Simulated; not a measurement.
# Si₂H₃ (doublet): correlated methods under varied settings at a displaced geometry (v1)

Aim: run Si₂H₃ (doublet) at one geometry under a spread of methods, basis sets, frozen cores, active spaces and options, and see what each costs and gives.

Computed with an electronic-structure code, Gaussian basis. Level: the settings change from run to run.

## 1. What is computed

The geometry is a PBE0/def2-TZVP stationary point (not a proven minimum) with its atoms shifted at random (size 0.040 Å).

5 atoms, charge 0, spin multiplicity 2.

Atoms are counted from 1 here; the program's logs count them from 0.

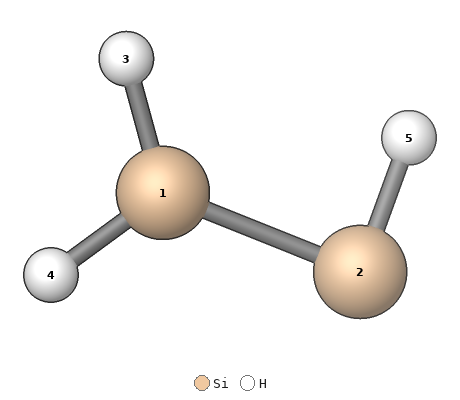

The geometry (silicon light orange, hydrogen white); atoms are numbered from 1 in the order of the file.

## 2. CCSD/cc-pVDZ

in.yaml

```yaml
crystal:
  periodic: [false, false, false]
  atoms:
    - {symbol: Si, position_ang: [0.002210, 0.030837, 1.097642]}
    - {symbol: Si, position_ang: [0.001376, -0.085721, -1.192943]}
    - {symbol: H, position_ang: [0.049340, 1.267118, 1.939884]}
    - {symbol: H, position_ang: [-0.053437, -1.192366, 1.953668]}
    - {symbol: H, position_ang: [-0.095821, 1.454566, -1.238058]}
basis:
  gaussian: {orbitals: cc-pVDZ}
magnetization: {spin_polarized: true, initial_magnetization: 1}
hamiltonian: {xc: {name: PBE0}}
correlation: {method: ccsd, electrons: outside_noble_gas}
```

Started as:

```sh
$ dft run in.yaml --threads 1 --pin off --events-out ev --progress --plain --max-ram 2393MiB
```

The program printed (excerpt; [...] marks lines left out):

```text
Functional definition: PBE0
  name "PBE0"
  cite "Adamo & Barone, J. Chem. Phys. 110, 6158 (1999) doi:10.1063/1.478522"
  cite "Perdew, Burke & Ernzerhof, Phys. Rev. Lett. 77, 3865 (1996) doi:10.1103/PhysRevLett.77.3865"
  parent pbe
[...]
497 factors; integrals over basis functions are off by at most 1.3e-3 eV
[...]
mean field -15794.48125365 eV, -580.4364801876 hartree, gradient 6.1e-6 eV, S^2 0.757248; 2 other end points of the search recorded, 0 dependent functions left out
10 core orbitals not correlated: weight in the atoms' cores, before any rotation towards them, 1.000 or more for the frozen orbitals, at most 0.000 for the correlated occupied ones
reference -15769.13479785 eV, -579.5050151177 hartree; 6, 5 occupied and 35, 36 virtual orbitals, 497 factors
second order -4.92903873 eV of doubles, -0.17978377 eV of singles
cycle   1  -5.79177132 eV  change   -6.9e-1 eV  update   6.9e-2
[...]
cycle  15  -6.07295089 eV  change   -2.1e-6 eV  update   7.5e-6
Total energy: -15775.20774875 eV, -579.7281919466 hartree
```

Run time: 4.5 s. Hardware: 1 thread of Arm Neoverse V1, shared host.

From the report: ⟨S²⟩ of the determinant 0.757 (pure doublet: 0.75); correlation -6.0730 eV; T1 0.015; largest double amplitude 0.06. The orbitals are Kohn-Sham ones, so correlation energy and T1 don't compare with those on Hartree-Fock orbitals.

## 3. CCSDT(Q) on UHF/6-31G

in.yaml, as its differences from that of step 2:

```diff
@@ -9,5 +9,5 @@
 basis:
-  gaussian: {orbitals: cc-pVDZ}
+  gaussian: {orbitals: 6-31G}
 magnetization: {spin_polarized: true, initial_magnetization: 1}
-hamiltonian: {xc: {name: PBE0}}
-correlation: {method: ccsd, electrons: outside_noble_gas}
+hamiltonian: {pseudopotentials: {relativity: scalar}}
+correlation: {method: ccsdt_q, electrons: outside_noble_gas}
```

Same command.

The program printed (excerpt; [...] marks lines left out):

```text
Functional definition: HF
  name "HF"
  cite "Fock, Z. Phys. 61, 126 (1930) doi:10.1007/BF01340294"
  parent pbe
[...]
684 factors; integrals over basis functions are off by at most 1.1e-7 eV
[...]
mean field -15796.47736096 eV, -580.5098357785 hartree, gradient 6.2e-6 eV, S^2 0.828492; 9 other end points of the search recorded, 0 dependent functions left out
determinant -15796.47736096 eV, -580.5098357785 hartree, with singles and doubles -15799.74233832 eV, -580.6298214834 hartree
determinant -15795.97394157 eV, -580.4913354571 hartree, with singles and doubles -15799.21258834 eV, -580.6103535305 hartree
determinant -15795.71164477 eV, -580.4816962275 hartree, with singles and doubles -15799.46076680 eV, -580.6194739206 hartree
determinant -15795.37357415 eV, -580.4692723613 hartree, with singles and doubles -15799.15478246 eV, -580.6082292035 hartree
[...]
determinant -15795.97394157 eV, -580.4913354571 hartree, with singles and doubles -15799.22302161 eV, -580.6107369463 hartree
determinant -15795.71164477 eV, -580.4816962275 hartree, with singles and doubles -15799.69556631 eV, -580.6281026436 hartree
determinant -15795.25752907 eV, -580.4650077834 hartree, with singles and doubles -15799.23711878 eV, -580.6112550075 hartree
10 core orbitals not correlated: weight in the atoms' cores, before any rotation towards them, 1.000 or more for the frozen orbitals, at most 0.000 for the correlated occupied ones
reference -15796.47736096 eV, -580.5098357785 hartree; 6, 5 occupied and 16, 17 virtual orbitals, 684 factors
second order -2.38369328 eV of doubles, -0.00000000 eV of singles
cycle   1  -2.93451833 eV  change   -5.5e-1 eV  update   8.0e-2
[...]
cycle  25  -3.36417134 eV  change    7.9e-7 eV  update   1.0e-6
perturbative correction -0.00466690 eV, -0.0001715056 hartree
Total energy: -15799.84619921 eV, -580.6336383007 hartree
Relativity: scalar
```

It took 8.5 s on 1 thread of Arm Neoverse V1, shared host.

From the report: ⟨S²⟩ of the determinant 0.828 (pure doublet: 0.75); correlation -3.3688 eV; T1 0.036; largest double amplitude 0.07.

## 4. CISDT/STO-3G

in.yaml, as its differences from that of step 3:

```diff
@@ -9,5 +9,5 @@
 basis:
-  gaussian: {orbitals: 6-31G}
-magnetization: {spin_polarized: true, initial_magnetization: 1}
-hamiltonian: {pseudopotentials: {relativity: scalar}}
-correlation: {method: ccsdt_q, electrons: outside_noble_gas}
+  gaussian: {orbitals: STO-3G}
+magnetization: {spin_polarized: false, initial_magnetization: 1}
+correlation: {active_space: {ras: {orbitals: [15, 1, 5], electrons: 31, max_holes: 3, max_particles: 3}, fixed_orbitals: true}}
+scf: {lower_state_search: full}
```

Same command.

The program printed:

```text
Functional definition: HF
  name "HF"
  cite "Fock, Z. Phys. 61, 126 (1930) doi:10.1007/BF01340294"
  parent pbe
  exchange = exact_x
  correlation = 0
226 factors; integrals over basis functions are off by at most 3.4e-5 eV
mean field evaluation 1: about -15586.1728 eV, gradient 8.2e0 eV
mean field evaluation 2: about -15586.1880 eV, gradient 8.2e0 eV
mean field evaluation 4: about -15586.8216 eV, gradient 1.5e0 eV
mean field evaluation 8: about -15586.9212 eV, gradient 3.4e-2 eV
mean field evaluation 16: about -15586.0000 eV, gradient 5.8e0 eV
mean field evaluation 32: about -15586.9212 eV, gradient 4.8e-2 eV
mean field evaluation 64: about -15586.8543 eV, gradient 1.4e0 eV
mean field -15586.92125314 eV, -572.8087908581 hartree, gradient 3.0e-6 eV, S^2 0.750000; 6 other end points of the search recorded, 0 dependent functions left out
reference -15586.92125314 eV, -572.8087908581 hartree; 16, 15 occupied and 5, 6 virtual orbitals, 226 factors
state -15589.69613766 eV, -572.9107659834 hartree
Total energy: -15589.69613766 eV, -572.9107659834 hartree
```

It took 5.5 s on 1 thread of Arm Neoverse V1, shared host.

From the report: 376,096 determinants.

## 5. CCSD(T)/cc-pVDZ

in.yaml, as its differences from that of step 4:

```diff
@@ -9,5 +9,5 @@
 basis:
-  gaussian: {orbitals: STO-3G}
+  gaussian: {orbitals: cc-pVDZ}
 magnetization: {spin_polarized: false, initial_magnetization: 1}
-correlation: {active_space: {ras: {orbitals: [15, 1, 5], electrons: 31, max_holes: 3, max_particles: 3}, fixed_orbitals: true}}
-scf: {lower_state_search: full}
+hamiltonian: {xc: {name: B3LYP}}
+correlation: {method: ccsd_t, electrons: valence}
```

The command is unchanged.

The program printed (excerpt; [...] marks lines left out):

```text
Functional definition: B3LYP
  name "B3LYP"
  cite "Stephens, Devlin, Chabalowski & Frisch, J. Phys. Chem. 98, 11623 (1994) doi:10.1021/j100096a001"
  cite "Becke, Phys. Rev. A 38, 3098 (1988) doi:10.1103/PhysRevA.38.3098"
  cite "Lee, Yang & Parr, Phys. Rev. B 37, 785 (1988) doi:10.1103/PhysRevB.37.785"
  cite "Vosko, Wilk & Nusair, Can. J. Phys. 58, 1200 (1980) doi:10.1139/p80-159"
[...]
497 factors; integrals over basis functions are off by at most 1.3e-3 eV
[...]
mean field -15802.30237130 eV, -580.7239009601 hartree, gradient 2.5e-6 eV, S^2 0.750000; 2 other end points of the search recorded, 0 dependent functions left out
[...]
10 core orbitals not correlated: weight in the atoms' cores, before any rotation towards them, 1.000 or more for the frozen orbitals, at most 0.000 for the correlated occupied ones
reference -15769.02794900 eV, -579.5010884948 hartree; 6, 5 occupied and 35, 36 virtual orbitals, 497 factors
second order -4.96690916 eV of doubles, -0.22482704 eV of singles
cycle   1  -5.87563787 eV  change   -6.9e-1 eV  update   6.9e-2
[...]
cycle  14  -6.15438542 eV  change    5.9e-6 eV  update   6.9e-6
perturbative correction -0.20494181 eV, -0.0075314726 hartree
Total energy: -15775.38727623 eV, -579.7347894599 hartree
```

It took 4 s on 1 thread of Arm Neoverse V1, shared host.

From the report: correlation -6.3593 eV; T1 0.019; largest double amplitude 0.06. The orbitals are Kohn-Sham ones, so correlation energy and T1 don't compare with those on Hartree-Fock orbitals.

## 6. BCCD(T)/6-31G*

in.yaml, as its differences from that of step 5:

```diff
@@ -9,5 +9,6 @@
 basis:
-  gaussian: {orbitals: cc-pVDZ}
+  gaussian: {orbitals: "6-31G*"}
 magnetization: {spin_polarized: false, initial_magnetization: 1}
 hamiltonian: {xc: {name: B3LYP}}
-correlation: {method: ccsd_t, electrons: valence}
+correlation: {method: bccd_t, electrons: outside_noble_gas, diis_vectors: 1}
+accuracy: high
```

Launched as before.

The program printed (excerpt; [...] marks lines left out):

```text
Functional definition: B3LYP
  name "B3LYP"
  cite "Stephens, Devlin, Chabalowski & Frisch, J. Phys. Chem. 98, 11623 (1994) doi:10.1021/j100096a001"
  cite "Becke, Phys. Rev. A 38, 3098 (1988) doi:10.1103/PhysRevA.38.3098"
  cite "Lee, Yang & Parr, Phys. Rev. B 37, 785 (1988) doi:10.1103/PhysRevB.37.785"
  cite "Vosko, Wilk & Nusair, Can. J. Phys. 58, 1200 (1980) doi:10.1139/p80-159"
[...]
881 factors; integrals over basis functions are off by at most 3.7e-9 eV
[...]
mean field -15801.40063348 eV, -580.6907627064 hartree, gradient 4.4e-8 eV, S^2 0.750000; 2 other end points of the search recorded, 0 dependent functions left out
[...]
10 core orbitals not correlated: weight in the atoms' cores, before any rotation towards them, 1.000 or more for the frozen orbitals, at most 0.000 for the correlated occupied ones
reference -15767.97381809 eV, -579.4623498983 hartree; 6, 5 occupied and 28, 29 virtual orbitals, 881 factors
second order -4.09419469 eV of doubles, -0.22348029 eV of singles
cycle   1  -4.90148014 eV  change   -5.9e-1 eV  update   7.1e-2
[...]
cycle  54  -5.17731028 eV  change   4.4e-11 eV  update   1.4e-9
perturbative correction -0.17204580 eV, -0.0063225666 hartree
Total energy: -15773.32317417 eV, -579.6589351083 hartree
```

Run time: 11 s. Hardware: 1 thread of Arm Neoverse V1, shared host.

From the report: correlation -5.3494 eV; largest double amplitude 0.06.

## 7. BCCD on UHF/STO-3G

in.yaml, as its differences from that of step 6:

```diff
@@ -9,6 +9,4 @@
 basis:
-  gaussian: {orbitals: "6-31G*"}
-magnetization: {spin_polarized: false, initial_magnetization: 1}
-hamiltonian: {xc: {name: B3LYP}}
-correlation: {method: bccd_t, electrons: outside_noble_gas, diis_vectors: 1}
-accuracy: high
+  gaussian: {orbitals: STO-3G}
+magnetization: {spin_polarized: true, initial_magnetization: 1}
+correlation: {method: bccd, electrons: all, diis_vectors: 2}
```

The command is unchanged.

The program printed (excerpt; [...] marks lines left out):

```text
Functional definition: HF
  name "HF"
  cite "Fock, Z. Phys. 61, 126 (1930) doi:10.1007/BF01340294"
  parent pbe
[...]
226 factors; integrals over basis functions are off by at most 3.4e-5 eV
[...]
mean field -15587.00107498 eV, -572.8117242568 hartree, gradient 1.2e-6 eV, S^2 0.790182; 8 other end points of the search recorded, 0 dependent functions left out
determinant -15587.00107498 eV, -572.8117242568 hartree, with singles and doubles -15589.78939374 eV, -572.9141930811 hartree
determinant -15585.83739284 eV, -572.7689597267 hartree, with singles and doubles -15588.46559574 eV, -572.8655444021 hartree
determinant -15585.45800721 eV, -572.7550175622 hartree, with singles and doubles -15588.95973270 eV, -572.8837036003 hartree
determinant -15585.07920019 eV, -572.7410966608 hartree, with singles and doubles -15588.24283372 eV, -572.8573580486 hartree
determinant -15584.13895460 eV, -572.7065432726 hartree, with singles and doubles -15588.59567652 eV, -572.8703247823 hartree
determinant -15583.96235369 eV, -572.7000533090 hartree, with singles and doubles -15586.72154801 eV, -572.8014518300 hartree
reference -15587.00107498 eV, -572.8117242568 hartree; 16, 15 occupied and 5, 6 virtual orbitals, 226 factors
second order -1.88927116 eV of doubles, -0.00000000 eV of singles
cycle   1  -2.79063680 eV  change   -2.3e-3 eV  update   1.1e-2
[...]
cycle  14  -2.78202077 eV  change   -8.4e-8 eV  update   2.9e-5
Total energy: -15589.78309575 eV, -572.9139616343 hartree
```

Run time: 1.4 s. Hardware: 1 thread of Arm Neoverse V1, shared host.

From the report: ⟨S²⟩ of the determinant 0.790 (pure doublet: 0.75); correlation -2.7820 eV; largest double amplitude 0.07.

## 8. All runs side by side

Where basis and cores are those of an earlier UCCSDT(Q)/cc-pVDZ run (-15775.5295 eV), and the state is the same kind, the miss against it is given.

```csv
level,correlated,functions,energy (eV),from UCCSDT(Q) (meV),time
CCSD/cc-pVDZ (on PBE0 orbitals),outside noble gas,51,-15775.2077,321.8,4.5 s
CCSDT(Q) on UHF/6-31G (relativity set),outside noble gas,32,-15799.8462,,8.5 s
CISDT/STO-3G,all,21,-15589.6961,,5.5 s
CCSD(T)/cc-pVDZ (on B3LYP orbitals),valence,51,-15775.3873,142.3,4 s
BCCD(T)/6-31G* (on B3LYP orbitals),outside noble gas,44,-15773.3232,,11 s
BCCD on UHF/STO-3G,all,21,-15589.7831,,1.4 s
```

## 9. Results

| quantity | value |
| --- | --- |
| runs | 6 |
| quickest | BCCD on UHF/STO-3G, 1.4 s |
| slowest | BCCD(T)/6-31G* (on B3LYP orbitals), 11 s |

What this shows: Total energies in different bases, with other cores or another treatment of relativity can't be set against each other. BCCD(T)/6-31G* (on B3LYP orbitals) took 8 times as long as BCCD on UHF/STO-3G; the jobs differ in more than the method. Among the correlated runs with a miss given, it spans +142 to +322 meV. Cores frozen from Kohn-Sham orbitals shift the total energy.
